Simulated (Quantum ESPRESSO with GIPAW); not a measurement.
# LaF₃: which site gives which ¹⁹F line

LaF₃ in the tetragonal space group I4/mmm. GIPAW with PBE, as programmed for Quantum ESPRESSO, gave the shielding tensors, after the atoms had been relaxed in the given cell. No reference is used here: the axis counts from the most shielded site, F(1). The spectrum is drawn from the tensors for spinning at 30 kHz in 11.7 T, with lines 2.0 ppm wide; couplings between nuclei are left out.

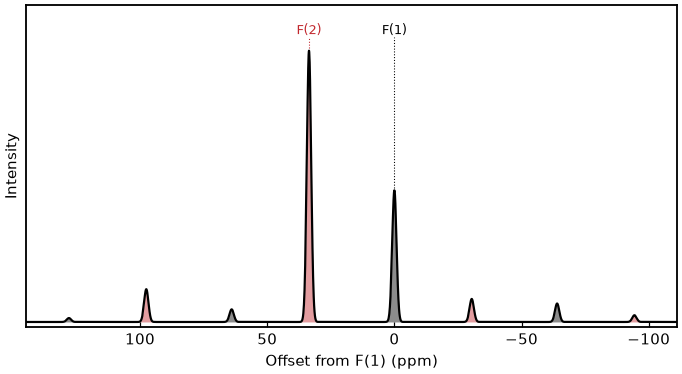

| site | neighbours | atoms in the computed cell | offset (ppm) |
| --- | --- | --- | --- |
| F(2) | four La at 2.50 Å | 2 | 33.6 |
| F(1) | four La at 2.67 Å | 1 | 0.0 |

A line together with its sidebands counts the atoms of its site, here 2 : 1 from left to right. F(1) is the most shielded site and therefore stands farthest to the right. The lines at multiples of 64.0 ppm to either side of a main line are spinning sidebands; faster spinning would move them out and weaken them. NMR of LaF₃ has been measured on another structure (P3̄c1). A first run gave the cell a pressure of 11 GPa, so it stands for a compressed form.

Wall times in the study that this comes from, which may hold more runs than are used here (PBE, LaF3, 4 atoms, k-mesh 6×6×6, cutoff 85 Ry), all on 2 MPI ranks of AMD EPYC 9R45 (Zen 5), shared host:

| program | run | wall time |
| --- | --- | --- |
| Quantum ESPRESSO's pw.x | SCF | 40 s |
| Quantum ESPRESSO's gipaw.x | NMR shieldings | 4.9 min |

Each time is that of one step. Some steps read the files of earlier runs, which need not all be listed here.

[This study's Quantum ESPRESSO runs used a patched development version (8.0dev).]
